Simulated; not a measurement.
# InSb: how the settings move a single-point run

Aim: see which settings change the result for InSb, by how much, and at what cost.

Method: reference: DFT, r2SCAN, all-electron LAPW, scalar-relativistic.

### 1 The system as given

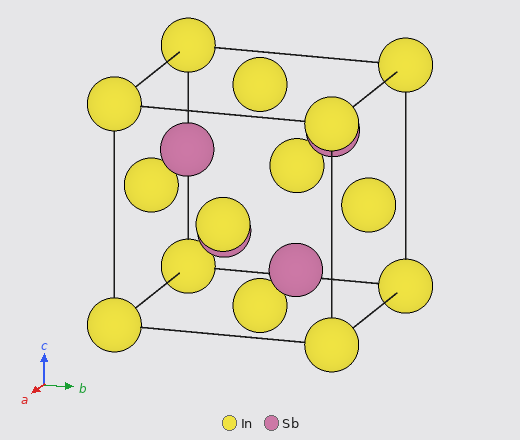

The starting structure, seen slightly off an axis (indium yellow, antimony pink). Atoms on the faces are drawn again on the opposite ones. The cell drawn here is the conventional one.

Structure file:

```cif
data_structure
_symmetry_space_group_name_H-M 'F-43m'
_symmetry_Int_Tables_number 216
_cell_length_a 6.4782
_cell_length_b 6.4782
_cell_length_c 6.4782
_cell_angle_alpha 90.000
_cell_angle_beta 90.000
_cell_angle_gamma 90.000
_cell_volume 271.87
loop_
_atom_site_label
_atom_site_type_symbol
_atom_site_symmetry_multiplicity
_atom_site_Wyckoff_symbol
_atom_site_fract_x
_atom_site_fract_y
_atom_site_fract_z
_atom_site_occupancy
In1 In 4 a 0.00000 0.00000 0.00000 1
Sb1 Sb 4 c 0.25000 0.25000 0.25000 1
```

### 2 Baseline

input.yaml

```yaml
crystal:
  lattice:
    - [0.0, 3.2391, 3.2391]
    - [3.2391, 0.0, 3.2391]
    - [3.2391, 3.2391, 0.0]
  atoms:
    - { symbol: In, position: [0.0, 0.0, 0.0] }
    - { symbol: Sb, position: [0.75, 0.75, 0.75] }
kpoints:
  mp_grid: { grid: [10, 10, 10] }
  band_path:
    path:
      - [0.0, 0.0, 0.0]
      - [-0.5, -0.5, 0.0]
      - [-0.375, -0.375, 0.25]
      - [-0.375, 0.0, 0.375]
      - [0.0, 0.0, 0.0]
      - [0.0, 0.0, 0.5]
      - [-0.5, -0.25, 0.25]
      - [-0.5, -0.5, 0.0]
    npoints: 5
scf:
  occupations: { method: fermi_dirac, width: 0.03 }
hamiltonian:
  xc: r2scan
  pseudopotentials: { kind: all_electron, lapw: { basis_error: 0.00025 } }
output:
  forces: true
  stress: true
  eigenvalues: true
```

Run with:

```console
$ dft run input.yaml --threads 1 --pin off --max-ram 2048MiB --backend cpu --events-out ev --progress --plain --runs-dir out
```

From the output:

```text
[...]
Basis set: ecut = 294.81287951292484 eV, 749 PW (Γ), exchange–correlation at level 3
[...]
k-points: 47 of 1000 (time reversal used)
[...]
SCF iter   1: F=—  HF=-336461.232231 eV  |F-HF|=—  |Δ(HF+E_count)|=         —  Δρ=1.95e-2  dr2=4.15e-1  dr2_τ=5.10e-2  ethr=9.41e-4  ⟨swp⟩=2.5  Hψ=8148  notcnv=0
preconditioner: auto → none  [insulator: Δε(μ)=0.247 eV  Ē_g=15.190 eV  σ=0.030 eV  W_gap=0.96  n_scr=14 (ndim 8)  ℏωp=19.1 eV  f_vac=0.139  D(μ)=0.00/eV (n_scr^D=0)  ε∞_Penn≈2.6]
SCF iter   2: F=—  HF=-336461.214847 eV  |F-HF|=—  |Δ(HF+E_count)|=   1.74e-2  Δρ=8.35e-3  dr2=5.17e-2  dr2_τ=1.03e-1  ethr=9.41e-4  ⟨swp⟩=2.6  Hψ=3798  notcnv=0
[...]
SCF iter   6: F=—  HF=-336461.233309 eV  |F-HF|=—  |Δ(HF+E_count)|=   2.00e-5  Δρ=1.20e-5  dr2=1.16e-7  dr2_τ=6.07e-6  ethr=1.18e-8  ⟨swp⟩=3.0  Hψ=3718  notcnv=0
SCF iter   7: F=-336461.233309 eV  HF=-336461.233309 eV  |F-HF|=4.92e-8  |Δ(HF+E_count)|=   1.20e-7  Δρ=4.07e-6  dr2=1.06e-8  dr2_τ=6.31e-8  ethr=2.64e-10  ⟨swp⟩=3.0  Hψ=3707  notcnv=0
[...]
SCF converged after 7 iterations
Free energy (F): -336461.233309 eV
[...]
E sigma→0 (E₀):  -336461.233300 eV
[...]
Fermi energy:    9.784790 eV
[...]
  P = ⅓ Tr σ = 1.6912 GPa (16.912 kbar)
[...]
```

It took 54 s on 1 thread of Arm Neoverse V1, shared host; peak memory 0.51 GiB.

### 3 Changed: occupations.method tetrahedron_uncorrected, width left out

Changes to input.yaml since step 2:

```diff
@@ -22,3 +22,3 @@
 scf:
-  occupations: { method: fermi_dirac, width: 0.03 }
+  occupations: { method: tetrahedron_uncorrected }
 hamiltonian:
```

Run with:

```console
$ dft run input.yaml --threads 1 --pin off --max-ram 2048MiB --backend cpu --events-out ev --progress --plain --runs-dir out
```

The log of the run (excerpt; [...] marks lines left out):

```text
LAPW: plane waves up to 8.797 Å⁻¹, error target 2.5e-4 eV per atom; small_component_spin mean_spin; In in spheres of 1.407 Å, 21 of its electrons in bands, Dirac shells []; Sb in spheres of 1.398 Å, 23 of its electrons in bands, Dirac shells []
[...]
Pseudopotentials: kind: all_electron
Pseudopotential: In, LAPW, valence charge 21, Koelling and Harmon's equation, gaussian nucleus
Pseudopotential: Sb, LAPW, valence charge 23, Koelling and Harmon's equation, gaussian nucleus
Functional definition: r2SCAN
[...]
davidson cushion auto → on  (no smearing: the cushion is to keep the highest requested band from converging to the state above it; pin scf.eigensolver.cushion to override)
Crystal: 2 atoms, lattice volume = 67.968 Å³
Basis set: ecut = 294.81287951292484 eV, 749 PW (Γ), exchange–correlation at level 3
Bands: 27, of which v1, the nominal top of the filled ones, is band 22 counted from 1 (21 counted from 0)
Symmetry: 24 space group operations
Space group: F-43m (ITA 216), of the structure as read, at distance tolerance 4.1e-5 Å
k-points: 47 of 1000 (time reversal used)
[...]
SCF iter   1: F=—  HF=-336461.232227 eV  |F-HF|=—  |Δ(HF+E_count)|=         —  Δρ=1.95e-2  dr2=4.15e-1  dr2_τ=5.10e-2  ethr=9.41e-4  ⟨swp⟩=2.5  Hψ=8148  notcnv=0
[...]
the basis was enlarged: its passes take 2.9 MiB over the memory plan, 1 of 1 planned eigensolver slots
[...]
SCF iter   7: F=-336461.233306 eV  HF=-336461.233306 eV  |F-HF|=5.05e-8  |Δ(HF+E_count)|=   1.30e-7  Δρ=4.06e-6  dr2=1.05e-8  dr2_τ=6.14e-8  ethr=2.71e-10  ⟨swp⟩=3.0  Hψ=4172  notcnv=0
[...]
NSCF: frozen V_eff on 36 k-points
SCF converged after 7 iterations
Free energy (F): -336461.233306 eV
[...]
E sigma→0 (E₀):  -336461.233306 eV
Fermi energy:    9.642992 eV
[...]
--- Forces (eV/Å), atoms counted from 1 ---
  atom   1  In     0.00000000    -0.00000000     0.00000000
  atom   2  Sb    -0.00000000     0.00000000    -0.00000000
[...]
--- Stress (GPa, compression-positive) ---
        1.690350       0.000000      -0.000000
        0.000000       1.690350       0.000000
       -0.000000       0.000000       1.690350
  P = ⅓ Tr σ = 1.6904 GPa (16.904 kbar)
--- Band table (eV; the first three rows and the last of 47) ---
  k-point 0: bands = ["-137.8431", "-109.0484", "-89.7151", "-89.7151", "-89.7151", "-66.5557", "-66.5557", "-66.5557", "-19.6491", "-19.6491", "-19.6491", "-19.6281", "-19.6281", "-5.4959", "-5.4959", "-5.4959", "-5.4019", "-5.4019", "-1.4719", "9.6430", "9.6430", "9.6430", "9.8913", [...]
[...]
```

Wall time 51 s (1 thread of Arm Neoverse V1, shared host); peak memory 0.52 GiB.

Changing the smearing leaves the energy as it was (0.0 meV/atom).

### 4 Changed: mp_grid.grid [7, 7, 7], dispersion d3bj

Changes to input.yaml since step 2:

```diff
@@ -9,3 +9,3 @@
 kpoints:
-  mp_grid: { grid: [10, 10, 10] }
+  mp_grid: { grid: [7, 7, 7] }
   band_path:
@@ -26,2 +26,3 @@
   pseudopotentials: { kind: all_electron, lapw: { basis_error: 0.00025 } }
+  dispersion: d3bj
 output:
```

Run with:

```console
$ dft run input.yaml --threads 1 --pin off --max-ram 2048MiB --backend cpu --events-out ev --progress --plain --runs-dir out
```

The log of the run (excerpt; [...] marks lines left out):

```text
Warning: the engine holds no damping parameters fitted to this dispersion correction and functional, so the run takes those fitted to r2scan beside the three-body term, which d3bj leaves out (hamiltonian.dispersion, under Limitations)
LAPW: plane waves up to 8.797 Å⁻¹, error target 2.5e-4 eV per atom; small_component_spin mean_spin; In in spheres of 1.407 Å, 21 of its electrons in bands, Dirac shells []; Sb in spheres of 1.398 Å, 23 of its electrons in bands, Dirac shells []
[...]
[... 4 set-up lines as earlier in the session ...]
[...]
Crystal: 2 atoms, lattice volume = 67.968 Å³
Basis set: ecut = 294.81287951292484 eV, 749 PW (Γ), exchange–correlation at level 3
Bands: 27, of which v1, the nominal top of the filled ones, is band 22 counted from 1 (21 counted from 0)
[...]
SCF iter   1: F=—  HF=-336461.543201 eV  |F-HF|=—  |Δ(HF+E_count)|=         —  Δρ=1.96e-2  dr2=4.21e-1  dr2_τ=5.17e-2  ethr=9.55e-4  ⟨swp⟩=2.4  Hψ=3465  notcnv=0
[...]
the basis was enlarged: its passes take 2.9 MiB over the memory plan, 1 of 1 planned eigensolver slots
[...]
SCF iter   7: F=-336461.543607 eV  HF=-336461.543607 eV  |F-HF|=4.82e-8  |Δ(HF+E_count)|=   1.01e-7  Δρ=4.06e-6  dr2=1.07e-8  dr2_τ=6.92e-8  ethr=2.52e-10  ⟨swp⟩=3.0  Hψ=1581  notcnv=0
[...]
NSCF: frozen V_eff on 36 k-points
SCF converged after 7 iterations
Free energy (F): -336461.543607 eV
[...]
E sigma→0 (E₀):  -336461.543583 eV
Entropy (-TS):   -0.000049 eV (-0.025 meV/atom)
Fermi energy:    9.786423 eV
[...]
--- Forces (eV/Å), atoms counted from 1 ---
  atom   1  In     0.00000000    -0.00000000     0.00000000
  atom   2  Sb    -0.00000000     0.00000000     0.00000000
[...]
--- Stress (GPa, compression-positive) ---
        0.931270       0.000000      -0.000000
        0.000000       0.931270       0.000000
       -0.000000       0.000000       0.931270
  P = ⅓ Tr σ = 0.9313 GPa (9.313 kbar)
--- Band table (eV; the first three rows and the last of 20) ---
[... band rows left out ...]
[...]
```

Run time: 33 s. Hardware: 1 thread of Arm Neoverse V1, shared host; peak memory 0.42 GiB.

The energy moves by -155.1 meV/atom, nearly all of it the dispersion term itself (-159.1 meV/atom); that offset belongs to the model and is no gain or loss of stability; the pressure goes from 1.7 to 0.9 GPa. The damping parameters are borrowed, as the log notes.

### 5 All runs together

```tsv
run	ending	energy change	pressure (GPa)	gap (eV)	force (eV/Å)	cycles	time
reference	converged	0	1.7	0.25	0.00	7	54 s
1: occupations.method tetrahedron_uncorrected, width left out	converged	0.0 meV/atom (σ→0)	1.7	0.25	0.00	7	51 s
2: mp_grid.grid [7, 7, 7], dispersion d3bj	converged	-155.1 meV/atom (dispersion and other settings together)	0.9	0.25	0.00	7	33 s
```

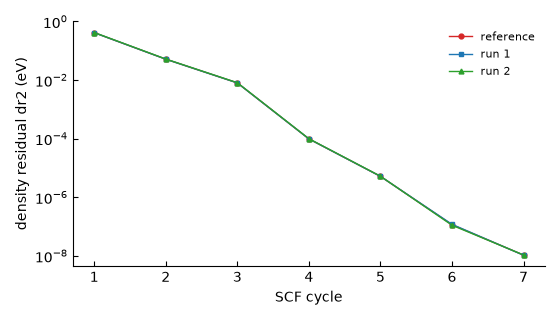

Residual by cycle in the longest SCF loop of each run; runs are numbered as in the table.

**Reading.** «occupations.method tetrahedron_uncorrected, width left out» leaves the energy as it was.

Spin-orbit coupling is left out, though the cell holds In, Sb; it can move the gap.
